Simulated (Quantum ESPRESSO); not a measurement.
# Structure of MgS

MgS (space group F4̄3m, No. 216); a = 5.648 Å. This is the relaxed structure, by PBEsol in Quantum ESPRESSO.

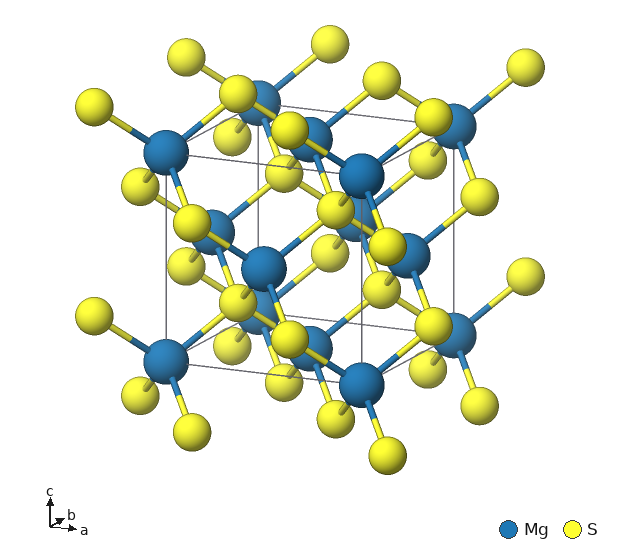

The frame is the conventional cell. Atoms beyond the cell are drawn where they complete the neighbours of those inside.

**By how many S atoms is Mg surrounded, and in which shape?** Four S, at the corners of a regular tetrahedron, 2.45 Å away.

**And seen from S: to which atoms is it bound?** To four Mg.

**Which formula do these two numbers give?** Each Mg has 4 bonds to S and each S has 4 to Mg, so there is 4/4 = 1 S for each Mg: MgS.

This is not the usual form of MgS, which has the space group Fm3̄m.

Cost of the run (Quantum ESPRESSO's pw.x, cell relaxation, PBEsol, MgS, 2 atoms, k-mesh 6×6×6, cutoff 45 Ry): 10 s of wall time on 4 MPI ranks of Arm Neoverse V2, shared host.

[This study's Quantum ESPRESSO runs used version 7.5.]
